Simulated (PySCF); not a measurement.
# Lithium diatomic (Li2): electronic excitations at several levels of theory, part 1 of 2

Aim: compute the electronic excitations of Lithium diatomic (Li2) (`[Li][Li]`) at several levels, and see how far they spread and what each costs.

The runs use PySCF 2.14.0, with density-fitted response routines of our own; the level of theory stands in each step. All values are computed, except where a source is named. Atoms are numbered from 0 throughout.

**Measured values to compare with.**

From NIST CCCBDB Release 22 (SRD 101), experimental dipoles, for the gas: dipole moment 0 D.

From Huber, Herzberg, Constants of Diatomic Molecules, NIST Chemistry WebBook, for the gas: excitation to A 1Sigmau+ 1.7443 eV; excitation to B 1Piu 2.5337 eV; excitation to C 1Piu 3.7878 eV.

The runs below are set against these values where they give the same quantity.

### Step 1. The starting structure

2 atoms, charge 0, multiplicity 1; geometry from: GFN2-xTB. The atoms were then displaced at random by about 0.03 Å, so the start is not that level's minimum.

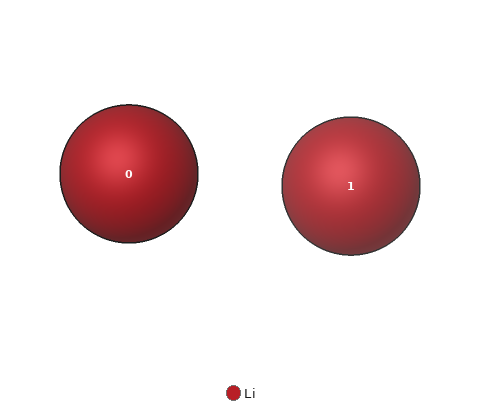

As it starts; lithium red, atoms numbered.

### Step 2. Relaxing the molecule at PBE0-D3(BJ)/def2-SVP

The job: settings as JSON, then the geometry in Å.

```
{"job": {"xc": "PBE0", "basis": "def2-SVP", "d3": "d3bj", "grid": 1, "shake": 0.03, "kind": "geom"}, "charge": 0, "multiplicity": 1}
Li     1.217550    -0.081740     0.006000
Li    -1.167830    -0.005970    -0.028230
```

The run is started by

```console
OMP_NUM_THREADS=1 python probes_run.py task.json out
```

This one command runs all jobs of the session in turn.

The program printed:

```text
step   0  E = -14.94512724  max force = 0.016324
step   1  E = -14.94937367  max force = 0.006681
step   2  E = -14.95046598  max force = 0.001860
step   3  E = -14.95057670  max force = 0.000361
step   4  E = -14.95058136  max force = 0.000027
optimisation converged
```

It took 0.76 s on 1 thread of Arm Neoverse V1, shared host.

The steps of the relaxation:

```
step  energy from step 0 (eV)  largest force component (eV/Å)
   0                   0.0000                          0.8394
   1                  -0.1156                          0.3436
   2                  -0.1453                          0.0956
   3                  -0.1483                          0.0186
   4                  -0.1484                          0.0014
```

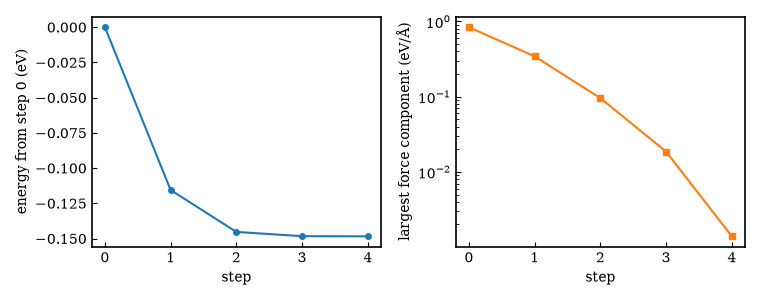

Energy and force, step by step.

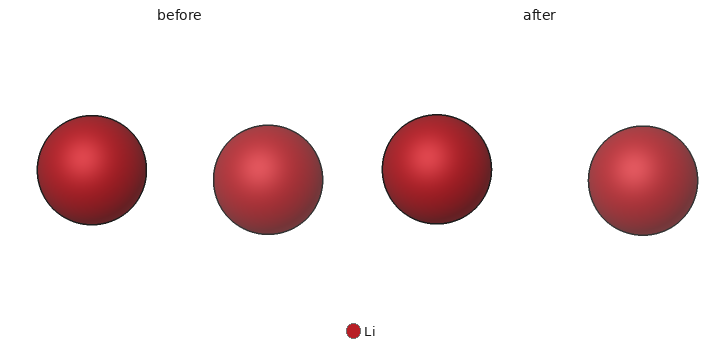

Before and after, at one scale.

The bond:

```
   bond  before (Å)  after (Å)  change (Å)
Li0–Li1       2.387      2.792      +0.406
```

The next job starts from the end point, and lists it.

```
                         at the end point           value
  point group (found at 0.08 Å tolerance)           Dinfh
rotational constants (GHz, main isotopes)  18.475, 18.475
                        dipole moment (D)            0.00
```

### Step 3. TDDFT and polarisability: HF/def2-SVPD

The job: settings as JSON, then the geometry in Å.

```
{"job": {"kind": "uv", "xc": "HF", "basis": "def2-SVPD", "ip": true}, "charge": 0, "multiplicity": 1}
Li     1.420225    -0.088477     0.009085
Li    -1.370505     0.000767    -0.031315
```

Level: TDDFT HF/def2-SVPD, vertical, gas phase, core orbitals frozen in the response.

The program printed:

```text
final grid: 21696 points
cycle   1  E = -14.8545119089  dE = -7.072e-02  |g| = 3.625e-02  |ddm| = 8.742e-01
cycle   2  E = -14.8558946046  dE = -1.383e-03  |g| = 1.450e-02  |ddm| = 7.738e-02
cycle   3  E = -14.8562476803  dE = -3.531e-04  |g| = 1.635e-03  |ddm| = 6.621e-02
cycle   4  E = -14.8562565087  dE = -8.828e-06  |g| = 3.181e-04  |ddm| = 1.645e-02
cycle   5  E = -14.8562568566  dE = -3.480e-07  |g| = 2.900e-05  |ddm| = 4.426e-03
cycle   6  E = -14.8562568584  dE = -1.744e-09  |g| = 3.305e-06  |ddm| = 2.868e-04
cycle   7  E = -14.8562568584  dE = -2.666e-11  |g| = 4.845e-07  |ddm| = 3.247e-05
converged SCF energy = -14.8562568584

Static polarisability (au): isotropic 219.982, principal 192.947 192.947 274.052

Singlet excitations
state   eV       nm        f      main configurations
  1   1.9632    631.5   0.46682   H->L 0.98
  2   2.4633    503.3   0.52388   H->L+2 0.99
  3   2.4633    503.3   0.52388   H->L+1 0.99
  4   2.7708    447.5   0.00000   H->L+3 0.91
  5   3.3432    370.9   0.00000   H->L+5 0.96
  6   3.3432    370.9   0.00000   H->L+4 0.96
  7   4.1977    295.4   0.00000   H->L+7 0.94
  8   4.3736    283.5   0.00036   H->L+6 0.93
  9   5.0579    245.1   0.01044   H->L+8 0.93
 10   5.1467    240.9   0.00000   H->L+9 0.94

Triplet excitations (Tamm-Dancoff, eV): 0.6468 0.7758 0.7758 1.3979
Vertical ionisation energy (delta-SCF) = 4.2786 eV
```

Wall time 0.11 s (1 thread of Arm Neoverse V1, shared host).

Frontier orbitals and where they lie:

```
orbital      eV               atoms
 HOMO−2  -66.79  Li0 50 %, Li1 50 %
 HOMO−1  -66.79  Li1 50 %, Li0 50 %
   HOMO   -4.81  Li0 50 %, Li1 50 %
   LUMO    0.21  Li0 50 %, Li1 50 %
 LUMO+1    0.86  Li0 50 %, Li1 50 %
 LUMO+2    0.86  Li0 50 %, Li1 50 %
```

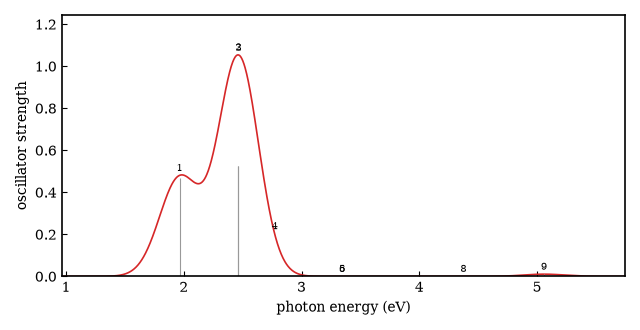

Absorption spectrum from the 10 singlet states computed; above the last one it falls off for lack of states. Lines are broadened to a width of 0.40 eV (Gaussian).

Further results of this job:

```
           property  computed  measured
  dipole moment (D)      0.00      0.00
polarisability (Å³)     32.60         –
 HOMO–LUMO gap (eV)      5.01         –
      −ε(HOMO) (eV)      4.81         –
```

Measured: gas; NIST CCCBDB Release 22 (SRD 101), experimental dipoles.

Measured excitation energies, for comparison:

```
     state    eV                                                      kind
A 1Sigmau+  1.74  Te (adiabatic, minimum to minimum, no zero-point energy)
    B 1Piu  2.53  Te (adiabatic, minimum to minimum, no zero-point energy)
    C 1Piu  3.79  Te (adiabatic, minimum to minimum, no zero-point energy)
```

Sources: gas; Huber, Herzberg, Constants of Diatomic Molecules, NIST Chemistry WebBook.

### Step 4. TDDFT and polarisability: LDA/def2-SVPD

The job: settings as JSON, then the geometry in Å.

```
{"job": {"kind": "uv", "xc": "LDA", "basis": "def2-SVPD", "ip": true}, "charge": 0, "multiplicity": 1}
Li     1.420225    -0.088477     0.009085
Li    -1.370505     0.000767    -0.031315
```

With the program's defaults for keys left out, this is: TDDFT LDA/def2-SVPD, vertical, gas phase, core orbitals frozen in the response.

The program printed:

```text
coarse grid: 2152 points
cycle   1  E = -14.7090462395  dE = -1.785e-02  |g| = 6.502e-02  |ddm| = 1.041e+00
cycle   2  E = -14.7115464689  dE = -2.500e-03  |g| = 5.040e-02  |ddm| = 5.795e-01
cycle   3  E = -14.7159061490  dE = -4.360e-03  |g| = 1.563e-03  |ddm| = 2.679e-01
cycle   4  E = -14.7159121277  dE = -5.979e-06  |g| = 2.353e-04  |ddm| = 7.977e-03
final grid: 21696 points
cycle   5  E = -14.7087750088  dE = -8.526e-07  |g| = 1.110e-04  |ddm| = 4.900e-03
cycle   6  E = -14.7087750147  dE = -5.838e-09  |g| = 6.734e-05  |ddm| = 7.021e-04
cycle   7  E = -14.7087750221  dE = -7.468e-09  |g| = 1.146e-05  |ddm| = 4.033e-04
cycle   8  E = -14.7087750224  dE = -2.259e-10  |g| = 2.596e-07  |ddm| = 6.096e-05
converged SCF energy = -14.7087750224

Static polarisability (au): isotropic 217.277, principal 178.996 178.996 293.839

Singlet excitations
state   eV       nm        f      main configurations
  1   1.8518    669.5   0.44448   H->L 0.98
  2   2.5021    495.5   0.50019   H->L+1 0.98
  3   2.5021    495.5   0.50020   H->L+2 0.98
  4   2.5676    482.9   0.00000   H->L+3 0.93
  5   3.0293    409.3   0.00000   H->L+4 0.99
  6   3.0293    409.3   0.00000   H->L+5 0.99
  7   4.0847    303.5   0.00000   H->L+6 0.87, H->L+9 0.10
  8   4.2049    294.9   0.00089   H->L+7 0.88, H->L+8 0.12
  9   4.7758    259.6   0.00931   H->L+8 0.87, H->L+7 0.11
 10   4.8486    255.7   0.00000   H->L+9 0.89

Triplet excitations (Tamm-Dancoff, eV): 1.0220 1.3668 1.3668 1.7499
Vertical ionisation energy (delta-SCF) = 5.2309 eV
Vertical electron affinity (delta-SCF) = 0.3986 eV
```

It took 0.48 s on 1 thread of Arm Neoverse V1, shared host.

In short: HOMO -3.16 eV, LUMO -1.80 eV; lowest singlet 1.85 eV.

### Step 5. Ultraviolet spectrum: PBE/def2-SVPD

The job: settings as JSON, then the geometry in Å.

```
{"job": {"kind": "uv", "xc": "PBE", "basis": "def2-SVPD", "ip": true}, "charge": 0, "multiplicity": 1}
Li     1.420225    -0.088477     0.009085
Li    -1.370505     0.000767    -0.031315
```

Method: TDDFT PBE/def2-SVPD, vertical, gas phase, core orbitals frozen in the response.

The program printed:

```text
coarse grid: 2152 points
cycle   1  E = -14.9416881746  dE = -1.737e-02  |g| = 6.694e-02  |ddm| = 1.036e+00
cycle   2  E = -14.9442517903  dE = -2.564e-03  |g| = 4.848e-02  |ddm| = 5.541e-01
cycle   3  E = -14.9479931154  dE = -3.741e-03  |g| = 2.035e-03  |ddm| = 2.511e-01
cycle   4  E = -14.9480022394  dE = -9.124e-06  |g| = 2.310e-04  |ddm| = 9.524e-03
final grid: 21696 points
cycle   5  E = -14.9404115056  dE = -2.192e-06  |g| = 8.230e-04  |ddm| = 9.311e-03
cycle   6  E = -14.9404119571  dE = -4.515e-07  |g| = 6.342e-04  |ddm| = 7.660e-03
cycle   7  E = -14.9404125765  dE = -6.194e-07  |g| = 3.211e-06  |ddm| = 3.146e-03
cycle   8  E = -14.9404125765  dE = -1.766e-11  |g| = 6.537e-07  |ddm| = 1.737e-05
converged SCF energy = -14.9404125765

Static polarisability (au): isotropic 213.400, principal 174.780 174.780 290.641

Singlet excitations
state   eV       nm        f      main configurations
  1   1.8755    661.1   0.45113   H->L 0.98
  2   2.5427    487.6   0.50452   H->L+2 0.94
  3   2.5427    487.6   0.50452   H->L+1 0.94
  4   2.5899    478.7   0.00000   H->L+3 0.94
  5   3.0452    407.1   0.00000   H->L+5 0.65, H->L+4 0.35
  6   3.0452    407.1   0.00000   H->L+4 0.65, H->L+5 0.35
  7   4.1247    300.6   0.00000   H->L+6 0.91
  8   4.2345    292.8   0.00058   H->L+7 0.84, H->L+8 0.16
  9   4.7958    258.5   0.01026   H->L+8 0.83, H->L+7 0.15
 10   4.8800    254.1   0.00000   H->L+9 0.92

Triplet excitations (Tamm-Dancoff, eV): 0.8985 1.1876 1.1876 1.6410
Vertical ionisation energy (delta-SCF) = 5.2098 eV
Vertical electron affinity (delta-SCF) = 0.4567 eV
```

It took 0.74 s on 1 thread of Arm Neoverse V1, shared host.

This run: HOMO -3.16 eV, LUMO -1.79 eV; lowest singlet 1.88 eV.

### Step 6. Excited states and response: B3LYP/def2-SVPD

The job: settings as JSON, then the geometry in Å.

```
{"job": {"kind": "uv", "xc": "B3LYP", "basis": "def2-SVPD", "ip": true}, "charge": 0, "multiplicity": 1}
Li     1.420225    -0.088477     0.009085
Li    -1.370505     0.000767    -0.031315
```

With the program's defaults for keys left out, this is: TDDFT B3LYP/def2-SVPD, vertical, gas phase, core orbitals frozen in the response.

The program printed:

```text
coarse grid: 2152 points
cycle   1  E = -15.0082427463  dE = -3.079e-02  |g| = 4.846e-02  |ddm| = 9.959e-01
cycle   2  E = -15.0099180444  dE = -1.675e-03  |g| = 1.546e-02  |ddm| = 2.993e-01
cycle   3  E = -15.0101856507  dE = -2.676e-04  |g| = 8.676e-04  |ddm| = 7.458e-02
cycle   4  E = -15.0101862786  dE = -6.279e-07  |g| = 3.965e-05  |ddm| = 5.577e-03
final grid: 21696 points
cycle   5  E = -15.0034197412  dE = -1.696e-06  |g| = 2.556e-04  |ddm| = 5.328e-03
cycle   6  E = -15.0034198004  dE = -5.914e-08  |g| = 8.502e-05  |ddm| = 1.557e-03
cycle   7  E = -15.0034198081  dE = -7.707e-09  |g| = 5.947e-06  |ddm| = 4.362e-04
cycle   8  E = -15.0034198082  dE = -5.264e-11  |g| = 3.888e-07  |ddm| = 3.055e-05
converged SCF energy = -15.0034198082

Static polarisability (au): isotropic 206.225, principal 171.129 171.129 276.417

Singlet excitations
state   eV       nm        f      main configurations
  1   1.9181    646.4   0.44838   H->L 0.99
  2   2.5544    485.4   0.49833   H->L+1 0.90, H->L+2 0.09
  3   2.5544    485.4   0.49833   H->L+2 0.90, H->L+1 0.09
  4   2.6349    470.5   0.00000   H->L+3 0.94
  5   3.1040    399.4   0.00000   H->L+4 0.80, H->L+5 0.20
  6   3.1040    399.4   0.00000   H->L+5 0.80, H->L+4 0.20
  7   4.1363    299.7   0.00000   H->L+6 0.90
  8   4.2391    292.5   0.00042   H->L+7 0.91, H->L+8 0.08
  9   4.8266    256.9   0.00803   H->L+8 0.91
 10   4.9259    251.7   0.00000   H->L+9 0.95

Triplet excitations (Tamm-Dancoff, eV): 1.0553 1.3823 1.3823 1.7831
Vertical ionisation energy (delta-SCF) = 5.2704 eV
Vertical electron affinity (delta-SCF) = 0.3483 eV
```

Run time: 0.76 s. Hardware: 1 thread of Arm Neoverse V1, shared host.

Key values: HOMO -3.58 eV, LUMO -1.44 eV; lowest singlet 1.92 eV.

### Step 7. Excited states and response: PBE0/def2-SVPD

The job: settings as JSON, then the geometry in Å.

```
{"job": {"kind": "uv", "xc": "PBE0", "basis": "def2-SVPD", "ip": true}, "charge": 0, "multiplicity": 1}
Li     1.420225    -0.088477     0.009085
Li    -1.370505     0.000767    -0.031315
```

Level: TDDFT PBE0/def2-SVPD, vertical, gas phase, core orbitals frozen in the response.

The program printed:

```text
coarse grid: 2152 points
cycle   1  E = -14.9544134724  dE = -3.512e-02  |g| = 4.548e-02  |ddm| = 9.615e-01
cycle   2  E = -14.9556496862  dE = -1.236e-03  |g| = 9.210e-03  |ddm| = 2.317e-01
cycle   3  E = -14.9557289269  dE = -7.924e-05  |g| = 6.837e-04  |ddm| = 3.518e-02
cycle   4  E = -14.9557293982  dE = -4.713e-07  |g| = 4.754e-05  |ddm| = 5.804e-03
final grid: 21696 points
cycle   5  E = -14.9500647504  dE = -2.081e-06  |g| = 3.811e-04  |ddm| = 7.142e-03
cycle   6  E = -14.9500648195  dE = -6.912e-08  |g| = 5.924e-05  |ddm| = 1.696e-03
cycle   7  E = -14.9500648232  dE = -3.722e-09  |g| = 9.194e-06  |ddm| = 2.387e-04
cycle   8  E = -14.9500648233  dE = -7.018e-11  |g| = 3.699e-07  |ddm| = 6.342e-05
converged SCF energy = -14.9500648233

Static polarisability (au): isotropic 213.467, principal 178.586 178.586 283.229

Singlet excitations
state   eV       nm        f      main configurations
  1   1.9032    651.5   0.45254   H->L 0.99
  2   2.5270    490.6   0.50951   H->L+1 0.94
  3   2.5270    490.6   0.50951   H->L+2 0.94
  4   2.6552    466.9   0.00000   H->L+3 0.95
  5   3.1586    392.5   0.00000   H->L+5 0.57, H->L+4 0.43
  6   3.1586    392.5   0.00000   H->L+4 0.57, H->L+5 0.43
  7   4.1876    296.1   0.00000   H->L+6 0.92
  8   4.3531    284.8   0.00067   H->L+7 0.95
  9   4.9187    252.1   0.01272   H->L+8 0.95
 10   4.9860    248.7   0.00000   H->L+9 0.97

Triplet excitations (Tamm-Dancoff, eV): 0.9214 1.1638 1.1638 1.7139
Vertical ionisation energy (delta-SCF) = 5.1487 eV
Vertical electron affinity (delta-SCF) = 0.4506 eV
```

Wall time 0.66 s (1 thread of Arm Neoverse V1, shared host).

This run: HOMO -3.71 eV, LUMO -1.32 eV; lowest singlet 1.90 eV.

### Step 8. Ultraviolet spectrum: BHandHLYP/def2-SVPD

The job: settings as JSON, then the geometry in Å.

```
{"job": {"kind": "uv", "xc": "BHandHLYP", "basis": "def2-SVPD", "ip": true}, "charge": 0, "multiplicity": 1}
Li     1.420225    -0.088477     0.009085
Li    -1.370505     0.000767    -0.031315
```

With the program's defaults for keys left out, this is: TDDFT BHandHLYP/def2-SVPD, vertical, gas phase, core orbitals frozen in the response.

The program printed:

```text
coarse grid: 2152 points
cycle   1  E = -14.9891332293  dE = -4.729e-02  |g| = 3.670e-02  |ddm| = 9.326e-01
cycle   2  E = -14.9895585892  dE = -4.254e-04  |g| = 3.236e-03  |ddm| = 1.186e-01
cycle   3  E = -14.9895827285  dE = -2.414e-05  |g| = 1.060e-03  |ddm| = 2.494e-02
cycle   4  E = -14.9895852725  dE = -2.544e-06  |g| = 8.280e-05  |ddm| = 1.262e-02
final grid: 21696 points
cycle   5  E = -14.9850681683  dE = -1.296e-06  |g| = 2.112e-04  |ddm| = 3.355e-03
cycle   6  E = -14.9850681960  dE = -2.771e-08  |g| = 3.290e-05  |ddm| = 4.374e-04
cycle   7  E = -14.9850681972  dE = -1.192e-09  |g| = 3.019e-06  |ddm| = 1.246e-04
cycle   8  E = -14.9850681972  dE = -1.943e-11  |g| = 3.432e-07  |ddm| = 2.474e-05
converged SCF energy = -14.9850681972

Static polarisability (au): isotropic 203.723, principal 172.996 172.996 265.176

Singlet excitations
state   eV       nm        f      main configurations
  1   1.9655    630.8   0.45189   H->L 1.00
  2   2.5493    486.3   0.50216   H->L+1 0.98
  3   2.5493    486.3   0.50216   H->L+2 0.98
  4   2.7267    454.7   0.00000   H->L+3 0.94
  5   3.2506    381.4   0.00000   H->L+4 0.94
  6   3.2506    381.4   0.00000   H->L+5 0.94
  7   4.1977    295.4   0.00000   H->L+6 0.91
  8   4.3521    284.9   0.00020   H->L+7 0.99
  9   4.9677    249.6   0.00861   H->L+8 1.00
 10   5.0467    245.7   0.00000   H->L+9 0.98

Triplet excitations (Tamm-Dancoff, eV): 1.0881 1.3702 1.3702 1.8516
Vertical ionisation energy (delta-SCF) = 5.1229 eV
```

Run time: 0.48 s. Hardware: 1 thread of Arm Neoverse V1, shared host.

In short: HOMO -4.13 eV, LUMO -0.82 eV; lowest singlet 1.97 eV.

### Step 9. Ultraviolet spectrum: CAM-B3LYP/def2-SVPD

The job: settings as JSON, then the geometry in Å.

```
{"job": {"kind": "uv", "xc": "CAM-B3LYP", "basis": "def2-SVPD", "ip": true}, "charge": 0, "multiplicity": 1}
Li     1.420225    -0.088477     0.009085
Li    -1.370505     0.000767    -0.031315
```

Method: TDDFT CAM-B3LYP/def2-SVPD, vertical, gas phase, core orbitals frozen in the response.

The program printed:

```text
coarse grid: 2152 points
cycle   1  E = -14.9666360646  dE = -5.623e-02  |g| = 3.387e-02  |ddm| = 9.389e-01
cycle   2  E = -14.9671009384  dE = -4.649e-04  |g| = 4.986e-03  |ddm| = 8.986e-02
cycle   3  E = -14.9671514014  dE = -5.046e-05  |g| = 1.384e-03  |ddm| = 3.573e-02
cycle   4  E = -14.9671572084  dE = -5.807e-06  |g| = 1.207e-04  |ddm| = 1.851e-02
final grid: 21696 points
cycle   5  E = -14.9603054232  dE = -1.236e-06  |g| = 1.815e-04  |ddm| = 4.752e-03
cycle   6  E = -14.9603054491  dE = -2.589e-08  |g| = 3.330e-05  |ddm| = 6.479e-04
cycle   7  E = -14.9603054509  dE = -1.798e-09  |g| = 5.137e-06  |ddm| = 2.289e-04
cycle   8  E = -14.9603054510  dE = -9.712e-11  |g| = 9.513e-07  |ddm| = 6.378e-05
converged SCF energy = -14.9603054510

Static polarisability (au): isotropic 200.058, principal 170.258 170.259 259.658

Singlet excitations
state   eV       nm        f      main configurations
  1   1.9807    626.0   0.44911   H->L 1.00
  2   2.5591    484.5   0.49773   H->L+1 0.94
  3   2.5591    484.5   0.49773   H->L+2 0.94
  4   2.7743    446.9   0.00000   H->L+3 0.93
  5   3.3137    374.2   0.00000   H->L+4 0.92
  6   3.3137    374.2   0.00000   H->L+5 0.92
  7   4.2262    293.4   0.00000   H->L+6 0.91
  8   4.4268    280.1   0.00015   H->L+7 0.99
  9   5.0323    246.4   0.00872   H->L+8 1.00
 10   5.1024    243.0   0.00000   H->L+9 0.97

Triplet excitations (Tamm-Dancoff, eV): 1.0950 1.3762 1.3762 1.9025
Vertical ionisation energy (delta-SCF) = 5.2274 eV
Vertical electron affinity (delta-SCF) = 0.2951 eV
```

It took 1 s on 1 thread of Arm Neoverse V1, shared host.

This run: HOMO -4.52 eV, LUMO -0.67 eV; lowest singlet 1.98 eV.

### Step 10. TDDFT and polarisability: wB97X-D/def2-SVPD

The job: settings as JSON, then the geometry in Å.

```
{"job": {"kind": "uv", "xc": "wB97X-D", "basis": "def2-SVPD", "ip": true}, "charge": 0, "multiplicity": 1}
Li     1.420225    -0.088477     0.009085
Li    -1.370505     0.000767    -0.031315
```

Method: TDDFT wB97X-D/def2-SVPD, vertical, gas phase, core orbitals frozen in the response.

The program printed:

```text
coarse grid: 2152 points
cycle   1  E = -15.0025273721  dE = -7.076e-02  |g| = 3.434e-02  |ddm| = 8.850e-01
cycle   2  E = -15.0042508660  dE = -1.723e-03  |g| = 1.423e-02  |ddm| = 9.955e-02
cycle   3  E = -15.0047494432  dE = -4.986e-04  |g| = 2.656e-03  |ddm| = 9.155e-02
cycle   4  E = -15.0047718302  dE = -2.239e-05  |g| = 4.589e-04  |ddm| = 3.056e-02
cycle   5  E = -15.0047724468  dE = -6.166e-07  |g| = 3.506e-05  |ddm| = 6.653e-03
final grid: 21696 points
cycle   6  E = -14.9976517347  dE = -9.719e-06  |g| = 8.251e-04  |ddm| = 1.444e-02
cycle   7  E = -14.9976525632  dE = -8.285e-07  |g| = 2.364e-04  |ddm| = 4.525e-03
cycle   8  E = -14.9976526603  dE = -9.712e-08  |g| = 2.265e-05  |ddm| = 2.185e-03
cycle   9  E = -14.9976526619  dE = -1.547e-09  |g| = 6.570e-06  |ddm| = 2.881e-04
cycle  10  E = -14.9976526620  dE = -1.281e-10  |g| = 5.070e-07  |ddm| = 7.027e-05
converged SCF energy = -14.9976526620

Static polarisability (au): isotropic 219.510, principal 196.385 196.425 265.719

Singlet excitations
state   eV       nm        f      main configurations
  1   1.9848    624.7   0.46006   H->L 1.00
  2   2.4500    506.1   0.52775   H->L+1 0.67, H->L+2 0.33
  3   2.4503    506.0   0.52778   H->L+2 0.67, H->L+1 0.33
  4   2.8024    442.4   0.00000   H->L+3 0.95
  5   3.2716    379.0   0.00000   H->L+4 0.67, H->L+5 0.31
  6   3.2717    379.0   0.00000   H->L+5 0.67, H->L+4 0.31
  7   4.1894    295.9   0.00000   H->L+6 0.94
  8   4.4895    276.2   0.00032   H->L+7 0.94
  9   5.0116    247.4   0.02303   H->L+8 0.95
 10   5.0476    245.6   0.00128   H->L+10 0.66, H->L+11 0.34

Triplet excitations (Tamm-Dancoff, eV): 1.4387 1.4396 1.5066 2.2477
Vertical ionisation energy (delta-SCF) = 5.0372 eV
Vertical electron affinity (delta-SCF) = 0.2469 eV
```

Wall time 0.91 s (1 thread of Arm Neoverse V1, shared host).

In short: HOMO -5.04 eV, LUMO -0.11 eV; lowest singlet 1.98 eV.

(Continued in part 2 of 2.)
